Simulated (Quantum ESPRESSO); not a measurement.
# BP (F-43m): potentials for phonons

Wanted: the same phonon run on BP (F-43m) at several levels.

Main program and level: Quantum ESPRESSO 7.5; DFT LDA, scalar-relativistic, plane waves, PseudoDojo norm-conserving pseudopotentials.

**Measured values to reproduce.**

“Thermal expansion coefficients of high thermal conducting BAs and BP materials” (2019, arxiv:1906.04101) reports for BP, zinc blende, by single-crystal XRD (Mo K-alpha) (metal-flux-grown single crystal, 100 K): lattice constant a (cubic a at 100 K) 4.5383 ± 0.0008 Å.

For BP, zinc blende (synthetic BP; powder or crystal not specified, 300 K), “Boron phosphide under pressure: in situ study by Raman scattering and X-ray diffraction” (2015, arxiv:1505.05714) gives, by Raman scattering, 514.5 nm, backscattering: Raman mode (TO at Gamma (T2), ambient spectrum) 794 cm⁻¹ [very weak band; the pressure fit in the same paper quotes about 797 cm-1].

Most raw output is cut from this account.

## (1) Starting point

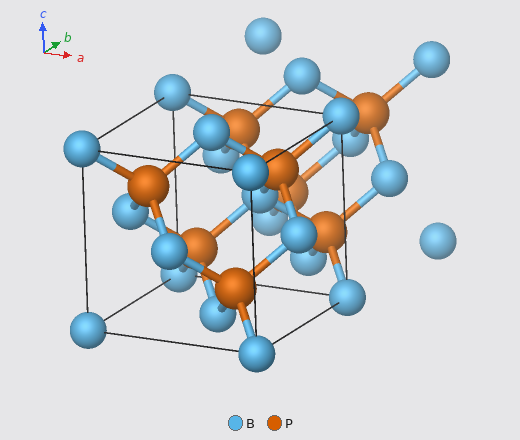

The cell as given, slightly off an axis (boron blue, phosphorus orange). 1×2×1 cells are drawn. This picture shows the conventional cell, with its axes. Bonds to atoms that aren't drawn are left out. Some periodic images of atoms are drawn too.

## (2) A first look

A cheap run with smearing and empty bands tells whether the crystal has a gap, which decides between fixed occupations and smearing later on.

File probe.in:

```
 &control
    calculation='scf',
    prefix='x',
    outdir='./tmp',
    pseudo_dir='./pseudo',
    tprnfor=.true.,
    tstress=.true.,
    verbosity='high',
 /
 &system
    ibrav=0,
    nat=2,
    ntyp=2,
    ecutwfc=76.0,
    occupations='smearing',
    smearing='gaussian',
    degauss=0.01,
 /
 &electrons
    conv_thr=1.0d-07,
    mixing_beta=0.7,
    electron_maxstep=100,
 /
ATOMIC_SPECIES
 B      10.8100  B.upf
 P      30.9738  P.upf
CELL_PARAMETERS angstrom
     0.000000000    2.269000000    2.269000000
     2.269000000    0.000000000    2.269000000
     2.269000000    2.269000000    0.000000000
ATOMIC_POSITIONS crystal
 B      0.000000000   0.000000000   0.000000000
 P      0.250000000   0.250000000   0.250000000
K_POINTS automatic
 6 6 6 0 0 0
```

Launch:

```sh
> OMP_NUM_THREADS=1 mpirun -n 4 pw.x -nk 4 -in probe.in > probe.out
```

Elapsed: 1.7 s, on 4 MPI ranks of Arm Neoverse V1, shared host; 6.5 s of CPU time.

This step gave:

| Quantity | Value |
| --- | --- |
| volume per atom | 11.68 Å³ |
| pressure | -5.467 GPa |
| gap on the k-mesh | 1.315 eV |

A gap of 1.3 eV opens on this mesh, so the crystal is taken as an insulator; the start stands at -5.5 GPa.

## (3) Relaxation

The relaxation runs at a cutoff a fifth above that of the response, since stress converges more slowly with the basis than frequencies do. Forces and stress are brought to rest with tight thresholds.

File relax.in:

```
 &control
    calculation='vc-relax',
    prefix='x',
    outdir='./tmp',
    pseudo_dir='./pseudo',
    tprnfor=.true.,
    tstress=.true.,
    forc_conv_thr=2.0d-05,
    etot_conv_thr=1.0d-07,
    nstep=40,
 /
 &system
    ibrav=0,
    nat=2,
    ntyp=2,
    ecutwfc=91,
    occupations='fixed',
    nbnd=6,
 /
 &electrons
    conv_thr=1.0d-11,
    mixing_beta=0.7,
    electron_maxstep=100,
 /
 &ions
 /
 &cell
    press_conv_thr=0.2,
 /
ATOMIC_SPECIES
 B      10.8100  B.upf
 P      30.9738  P.upf
CELL_PARAMETERS angstrom
     0.000000000    2.269000000    2.269000000
     2.269000000    0.000000000    2.269000000
     2.269000000    2.269000000    0.000000000
ATOMIC_POSITIONS crystal
 B      0.000000000   0.000000000   0.000000000
 P      0.250000000   0.250000000   0.250000000
K_POINTS automatic
 8 8 8 0 0 0
```

Launch:

```sh
> OMP_NUM_THREADS=1 mpirun -n 4 pw.x -nk 4 -in relax.in > relax.out
```

Elapsed: 12 s, on 4 MPI ranks.

Relaxation path:

| step | energy less that of the first step (eV) | largest force (eV/Å) | pressure (GPa) | volume (Å³) |
| --- | --- | --- | --- | --- |
| 1 | 0.0000 | 0.0000 | -5.54 | 23.36 |
| 2 | -0.0134 | 0.0000 | -0.93 | 22.71 |
| 3 | -0.0138 | 0.0000 | 0.04 | 22.58 |
| 4 | -0.0138 | 0.0000 | 0.00 | 22.59 |
| 5 | -0.0137 | 0.0000 | 0.00 | 22.59 |

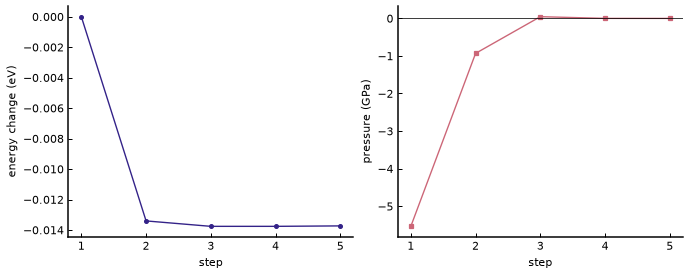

Energy and pressure along the relaxation.

| conventional cell, symmetrised | before | after | change |
| --- | --- | --- | --- |
| a (Å) | 4.538 | 4.487 | -1.1 % |
| b (Å) | 4.538 | 4.487 | -1.1 % |
| c (Å) | 4.538 | 4.487 | -1.1 % |
| volume (Å³/atom) | 11.68 | 11.29 | -3.3 % |

Final coordinates:

```
CELL_PARAMETERS angstrom
0.00000 2.24362 2.24362
2.24362 0.00000 2.24362
2.24362 2.24362 0.00000
ATOMIC_POSITIONS crystal
B 0.00000 0.00000 0.00000
P 0.25000 0.25000 0.25000
```

The last row of the table of steps is pw.x's closing run on a basis chosen anew for the final cell, so its energy can jump.

Numbers from this step:

```
volume per atom   : 11.29 Å³
pressure          : -0.001 GPa
gap on the k-mesh : 1.196 eV
```

The volume changes by -3.3 % from the cell with which this run began.

## (4) Ground state

Perturbation theory inherits every error of the wavefunctions, so the threshold is set near the limit of the arithmetic. With a gap, occupations are fixed, which also allows the response to an electric field.

File scf.in:

```
 &control
    calculation='scf',
    prefix='x',
    outdir='./tmp',
    pseudo_dir='./pseudo',
    tprnfor=.true.,
    tstress=.true.,
 /
 &system
    ibrav=0,
    nat=2,
    ntyp=2,
    ecutwfc=76.0,
    occupations='fixed',
    nbnd=6,
 /
 &electrons
    conv_thr=1.0d-12,
    mixing_beta=0.7,
    electron_maxstep=100,
 /
ATOMIC_SPECIES
 B      10.8100  B.upf
 P      30.9738  P.upf
CELL_PARAMETERS angstrom
     0.000000000    2.243617474    2.243617474
     2.243617474    0.000000000    2.243617474
     2.243617474    2.243617474    0.000000000
ATOMIC_POSITIONS crystal
 B      0.000000000   0.000000000   0.000000000
 P      0.250000000   0.250000000   0.250000000
K_POINTS automatic
 8 8 8 0 0 0
```

Launch:

```sh
> OMP_NUM_THREADS=1 mpirun -n 4 pw.x -nk 4 -in scf.in > scf.out
```

Wall time 2.9 s (4 MPI ranks).

This step gave:

- pressure: -0.04400 GPa

The cell stands at -0.044 GPa, close enough for phonons.

## (5) Linear response at Γ

At q = 0 one unit cell holds all displacements; symmetry groups them into irreducible representations that are solved one by one. The response to a field gives ε∞ and the Born charges, which polar modes need.

File ph.in:

```
phonons
 &inputph
    prefix='x',
    outdir='./tmp',
    fildyn='g.dyn',
    tr2_ph=1.0d-18,
    epsil=.true.,
 /
0.000000000000 0.000000000000 0.000000000000
```

Launch:

```sh
> OMP_NUM_THREADS=1 mpirun -n 4 ph.x -nk 4 -in ph.in > ph.out
```

Run time: 30 s. Hardware: 4 MPI ranks.

Read from the output:

```
miss of the charge sum rule                                       : 0.07311 e
largest acoustic frequency at the zone centre before the sum rule : -0.45 cm⁻¹
highest optical zone-centre mode (no LO-TO term)                  : 821.4 cm⁻¹
lowest optical zone-centre mode                                   : 821.4 cm⁻¹
mean high-frequency dielectric constant                           : 9.461
largest Born charge in size (third of the trace)                  : 0.6768 e
```

Born charge (rows field, columns displacement), before the sum rule (e), principal values of the symmetric part by kind of site:

| atom | atoms with these values | low | middle | high | mean |
| --- | --- | --- | --- | --- | --- |
| B1 | 1 | -0.6768 | -0.6768 | -0.6768 | -0.6768 |
| P2 | 1 | 0.6037 | 0.6037 | 0.6037 | 0.6037 |

In full for B1:

```
-0.6768  0.0000  0.0000
 0.0000 -0.6768  0.0000
 0.0000  0.0000 -0.6768
```

High-frequency dielectric tensor:

```
9.46 0.00 0.00
0.00 9.46 0.00
0.00 0.00 9.46
```

The acoustic modes at Γ come out as far as 0.5 cm⁻¹ from zero, where they should vanish, a small numerical error; the Born charges miss their sum rule by 0.073 e, too much: mesh or cutoff is short for the field response.

## (6) Zone-centre analysis

A rigid shift of the crystal must cost nothing, but grids and finite bases break this; the acoustic sum rule is imposed before the matrix is diagonalised again. With Born charges the intensities follow, and the static dielectric tensor.

File dynmat.in:

```
 &input
    fildyn='g.dyn',
    asr='simple',
    fileig='dynmat.eig',
    lperm=.true.,
 /
```

Launch:

```sh
> dynmat.x -in dynmat.in > dynmat.out
```

Run time: 0.45 s. Hardware: 1 thread.

This step gave:

| Item | Value |
| --- | --- |
| mean static dielectric constant | 9.626 |

Unit eigenvectors of the mass-weighted matrix after the sum rule; no LO-TO term. The modes at Γ (shares of kinetic energy by element, %):

| mode | frequency (cm⁻¹) | symmetry | B % | P % |
| --- | --- | --- | --- | --- |
| 1 | 0.0 | acoustic | 26 | 74 |
| 2 | 0.0 | acoustic | 26 | 74 |
| 3 | 0.0 | acoustic | 26 | 74 |
| 4 | 821.4 | T2 | 74 | 26 |
| 5 | 821.4 | T2 | 74 | 26 |
| 6 | 821.4 | T2 | 74 | 26 |

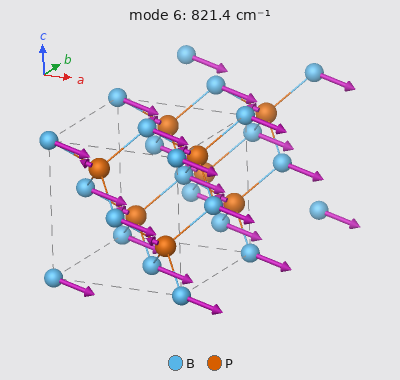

Displacement patterns of mode 6 at Γ; arrows are exaggerated. Bonds to atoms that aren't drawn are left out. 1×2×1 conventional cells are drawn. Some periodic images of atoms are drawn too.

Degenerate modes summed, no LO-TO term. Infrared lines, with heights relative to the strongest:

| position (cm⁻¹) | lines merged | label | IR intensity, relative |
| --- | --- | --- | --- |
| 821 | 3 | T2 | 100 |

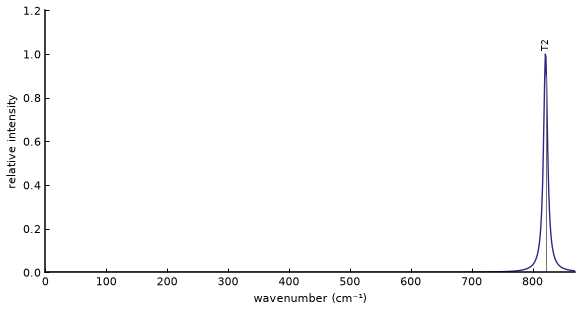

The infrared spectrum, broadened with Lorentzians of width 8 cm⁻¹; bars mark the lines.

Static dielectric tensor (ions relaxed, fixed cell):

```
9.63 0.00 0.00
0.00 9.63 0.00
0.00 0.00 9.63
```

The rule moves no optical mode by more than 0.1 cm⁻¹.

## (7) Modes along a direction of q (1 0 0)

A longitudinal polar mode sets up a macroscopic field that stiffens it; the term hangs on the direction from which q goes to zero.

File dynmat.in:

```
 &input
    fildyn='g.dyn',
    asr='simple',
    fileig='dynmat.eig',
    q(1)=1.0,
    q(2)=0.0,
    q(3)=0.0,
 /
```

Launch:

```sh
> dynmat.x -in dynmat.in > dynmat.out
```

Elapsed: 0.45 s, on 1 thread.

Numbers from this step:

```yaml
highest_mode_moved_by_the_lo_to_term: 828.6 cm⁻¹
```

Zone-centre frequencies as printed; negative means imaginary. Modes:

| mode | frequency (cm⁻¹) |
| --- | --- |
| 1 | 0 |
| 2 | 0 |
| 3 | 0 |
| 4 | 821.4 |
| 5 | 821.4 |
| 6 | 828.6 |

The field moves one mode, from 821 to 829 cm⁻¹; the others stay.

## (8) Relaxation, LDA, GBRV ultrasoft

Each level has its own equilibrium cell, and frequencies belong to that cell.

The potential files change with the level, under the same file names as before.

This step: DFT LDA, scalar-relativistic, plane waves, GBRV ultrasoft pseudopotentials (Quantum ESPRESSO 7.5).

relax.in: that of step 3 with these lines changed.

```diff
@@ -15,3 +15,4 @@
     ntyp=2,
-    ecutwfc=91,
+    ecutwfc=48,
+    ecutrho=288.0,
     occupations='fixed',
@@ -33,5 +34,5 @@
 CELL_PARAMETERS angstrom
-     0.000000000    2.269000000    2.269000000
-     2.269000000    0.000000000    2.269000000
-     2.269000000    2.269000000    0.000000000
+     0.000000000    2.243617474    2.243617474
+     2.243617474    0.000000000    2.243617474
+     2.243617474    2.243617474    0.000000000
 ATOMIC_POSITIONS crystal
@@ -40,2 +41,2 @@
 K_POINTS automatic
- 8 8 8 0 0 0
+ 10 10 10 0 0 0
```

Launch:

```sh
> OMP_NUM_THREADS=1 mpirun -n 4 pw.x -nk 4 -in relax.in > relax.out
```

It took 9.7 s on 4 MPI ranks.

The steps of the relaxation:

| step | energy less that of the first step (eV) | largest force (eV/Å) | pressure (GPa) | volume (Å³) |
| --- | --- | --- | --- | --- |
| 1 | 0.0000 | 0.0000 | 0.70 | 22.59 |
| 2 | -0.0002 | 0.0000 | 0.07 | 22.67 |
| 3 | -0.0002 | 0.0000 | 0.00 | 22.68 |
| 4 | -0.0002 | 0.0000 | 0.00 | 22.68 |
| 5 | -0.0002 | 0.0000 | 0.00 | 22.68 |

| conventional cell, symmetrised | before | after | change |
| --- | --- | --- | --- |
| a (Å) | 4.487 | 4.493 | +0.1 % |
| b (Å) | 4.487 | 4.493 | +0.1 % |
| c (Å) | 4.487 | 4.493 | +0.1 % |
| volume (Å³/atom) | 11.29 | 11.34 | +0.4 % |

Final coordinates:

```cif
data_structure
_symmetry_space_group_name_H-M 'P 1'
_symmetry_Int_Tables_number 1
_cell_length_a 3.1771
_cell_length_b 3.1771
_cell_length_c 3.1771
_cell_angle_alpha 60.000
_cell_angle_beta 60.000
_cell_angle_gamma 60.000
_cell_volume 22.68
loop_
_atom_site_label
_atom_site_type_symbol
_atom_site_fract_x
_atom_site_fract_y
_atom_site_fract_z
_atom_site_occupancy
B1 B 0.00000 0.00000 0.00000 1
P2 P 0.25000 0.25000 0.25000 1
```

This step gave:

| Quantity | Value |
| --- | --- |
| volume per atom | 11.34 Å³ |
| pressure | -0.001 GPa |
| gap on the k-mesh | 1.151 eV |

The volume changes by +0.4 % from the cell with which this run began.

## (9) Self-consistent run for the response, LDA, GBRV ultrasoft

scf.in: that of step 4 with these lines changed.

```diff
@@ -12,3 +12,4 @@
     ntyp=2,
-    ecutwfc=76.0,
+    ecutwfc=40.0,
+    ecutrho=240.0,
     occupations='fixed',
@@ -25,5 +26,5 @@
 CELL_PARAMETERS angstrom
-     0.000000000    2.243617474    2.243617474
-     2.243617474    0.000000000    2.243617474
-     2.243617474    2.243617474    0.000000000
+     0.000000000    2.246576326    2.246576326
+     2.246576326    0.000000000    2.246576326
+     2.246576326    2.246576326    0.000000000
 ATOMIC_POSITIONS crystal
```

Launch:

```sh
> OMP_NUM_THREADS=1 mpirun -n 4 pw.x -nk 4 -in scf.in > scf.out
```

Elapsed: 2.1 s, on 4 MPI ranks.

This step gave:

```yaml
pressure: 0.019 GPa
gap_on_the_k_mesh: 1.183 eV
```

## (10) Linear response at Γ, LDA, GBRV ultrasoft

It starts from a fresh copy of the ground state of step 9.

ph.in is that of step 5.

Launch:

```sh
> OMP_NUM_THREADS=1 mpirun -n 4 ph.x -nk 4 -in ph.in > ph.out
```

Elapsed: 14 s, on 4 MPI ranks; 55 s of CPU time.

Numbers from this step:

| Property | Result |
| --- | --- |
| miss of the charge sum rule | 0.07221 e |
| largest acoustic frequency at the zone centre before the sum rule | -5.21 cm⁻¹ |
| highest optical zone-centre mode (no LO-TO term) | 820.8 cm⁻¹ |
| lowest optical zone-centre mode | 820.8 cm⁻¹ |
| mean high-frequency dielectric constant | 9.520 |
| largest Born charge in size (third of the trace) | 0.6599 e |

Born charge (rows field, columns displacement), before the sum rule (e), principal values of the symmetric part by kind of site:

| atom | atoms with these values | low | middle | high | mean |
| --- | --- | --- | --- | --- | --- |
| B1 | 1 | -0.6599 | -0.6599 | -0.6599 | -0.6599 |
| P2 | 1 | 0.5877 | 0.5877 | 0.5877 | 0.5877 |

In full for P2:

```
0.5877 0.0000 0.0000
0.0000 0.5877 0.0000
0.0000 0.0000 0.5877
```

The acoustic modes at Γ come out as far as 5.2 cm⁻¹ from zero, where they should vanish, a small numerical error; the Born charges miss their sum rule by 0.072 e, too much: mesh or cutoff is short for the field response.

## (11) Modes with the sum rule, LDA, GBRV ultrasoft

File dynmat.in:

```
 &input
    fildyn='g.dyn',
    asr='simple',
    fileig='dynmat.eig',
    lperm=.true.,
 /
```

Launch:

```sh
> dynmat.x -in dynmat.in > dynmat.out
```

It took 0.45 s on 1 thread.

Read from the output:

| Item | Value |
| --- | --- |
| mean static dielectric constant | 9.676 |

Unit eigenvectors of the mass-weighted matrix after the sum rule; no LO-TO term. Modes at Γ, with each element's share of the kinetic energy:

| mode | frequency (cm⁻¹) | symmetry | B % | P % |
| --- | --- | --- | --- | --- |
| 1 | 0.0 | acoustic | 26 | 74 |
| 2 | 0.0 | acoustic | 26 | 74 |
| 3 | 0.0 | acoustic | 26 | 74 |
| 4 | 820.8 | T2 | 74 | 26 |
| 5 | 820.8 | T2 | 74 | 26 |
| 6 | 820.8 | T2 | 74 | 26 |

With LDA and GBRV ultrasoft the highest optical mode lies at 821 cm⁻¹, -0.1 % from the first level, in a cell 0.4 % larger.

## (12) Modes along a direction of q (0 0 1)

File dynmat.in:

```
 &input
    fildyn='g.dyn',
    asr='simple',
    fileig='dynmat.eig',
    q(1)=0.0,
    q(2)=0.0,
    q(3)=1.0,
 /
```

Launch:

```sh
> dynmat.x -in dynmat.in > dynmat.out
```

It took 0.45 s on 1 thread.

Numbers from this step:

| Item | Value |
| --- | --- |
| highest mode moved by the LO-TO term | 827.5 cm⁻¹ |

Zone-centre frequencies as printed; negative means imaginary. Modes:

| mode | frequency (cm⁻¹) |
| --- | --- |
| 1 | 0 |
| 2 | 0 |
| 3 | 0 |
| 4 | 820.8 |
| 5 | 820.8 |
| 6 | 827.5 |

The field moves one mode, from 821 to 828 cm⁻¹; the others stay.

## (13) The ladder

Simple sum rule. Levels:

| functional | potentials | ecutwfc (Ry) | k mesh | volume (Å³/atom) | pressure (GPa) | gap (eV) | optical mode 1 (cm⁻¹) | optical mode 2 (cm⁻¹) | optical mode 3 (cm⁻¹) | mean ε∞ | CPU time (s) |
| --- | --- | --- | --- | --- | --- | --- | --- | --- | --- | --- | --- |
| LDA | PseudoDojo norm-conserving | 76 | 8x8x8 | 11.29 | -0.04 | 1.196 | 821.4 | 821.4 | 821.4 | 9.461 | 132 |
| LDA | GBRV ultrasoft | 40 | 8x8x8 | 11.34 | 0.02 | 1.183 | 820.8 | 820.8 | 820.8 | 9.52 | 63.3 |

## (14) Summary of results

```
space group after relaxation                                                            : F-43m
volume per atom                                                                         : 11.3 Å³
gap on the k-mesh                                                                       : 1.20 eV
highest optical zone-centre mode (no LO-TO term)                                        : 821.4 cm⁻¹
highest mode moved by the LO-TO term (probably not converged in the k mesh)             : 828.6 cm⁻¹
mean high-frequency dielectric constant (probably not converged in the k mesh)          : 9.46
largest Born charge in size (third of the trace) (probably not converged in the k mesh) : 0.677 e
mean static dielectric constant (probably not converged in the k mesh)                  : 9.63
imaginary optical modes at the zone centre, first level (no q mesh in this session)     : none
highest listed optical mode, LDA with PseudoDojo NC                                     : 821.4 cm⁻¹
highest listed optical mode, LDA with GBRV ultrasoft                                    : 820.8 cm⁻¹
```

What this shows: Counted from their means, the levels span 0.4 % in volume and 0.1 % in the highest listed mode, with one functional throughout. Left out of this account: PBE with PseudoDojo NC, since it is gradient-corrected and no frozen-mode check or second program bears its response out. What is said of the levels holds for those shown. At the LDA level the optical modes of BP (F-43m) at the zone centre (no LO-TO term) lie at 821 cm⁻¹. Along the directions run, the highest mode that the macroscopic field moves lies at 829 cm⁻¹. Lattice motion raises the mean dielectric constant from 9.461 to 9.626. The Born charges miss their sum rule by 0.073 e, a sign that the k mesh or the cutoff is short for the field response. ε∞, the Born charges and what follows from them are probably not converged in the k mesh. The Lyddane-Sachs-Teller relation holds: (ωLO/ωTO)² is 1.02 and ε₀/ε∞ is 1.02. These are harmonic frequencies at zero temperature: anharmonic shifts and linewidths and thermal expansion are left out. The LDA runs differ in the fit of the correlation energy, Perdew-Zunger in some and Perdew-Wang in others.

Comparison with the measured values:

| quantity | measured | LDA PseudoDojo norm-conserving, Quantum ESPRESSO | LDA GBRV ultrasoft, Quantum ESPRESSO |
| --- | --- | --- | --- |
| lattice constant a (Å) | 4.5383 | 4.487 (-1.1 %) | 4.493 (-1.0 %) |
| Raman mode, TO at Gamma (T2), ambient … (cm⁻¹) | 794 | 821 (+3.5 %) | 821 (+3.4 %) |

Measured values from arxiv:1906.04101 (2019) and arxiv:1505.05714 (2015).

Verdict: The lattice constant a is off by -1.1 % at LDA PseudoDojo norm-conserving, Quantum ESPRESSO: fair agreement. The Raman mode is off by +3.5 % at LDA PseudoDojo norm-conserving, Quantum ESPRESSO: fair agreement. The grades are ours: good and fair within 0.7 and 1.5 % for the lattice constant a and 3 and 7 % for the Raman mode. Zero-point motion and thermal expansion (measured at up to 300 K) are not in the computed lattice constants and Raman mode. Limits of convergence are named above.

[Host names and launcher messages were left out of these logs when they were recorded.]

[Logs are printed without paths, hosts, clocks, repeated set-up lines and the standing remarks that a program may print on its own settings, such as how far it seeks lower states.]

[Hosts, paths, dates, database ids (printed as entryN), source tags and the programs' standing remarks are cut or masked in the printed files.]
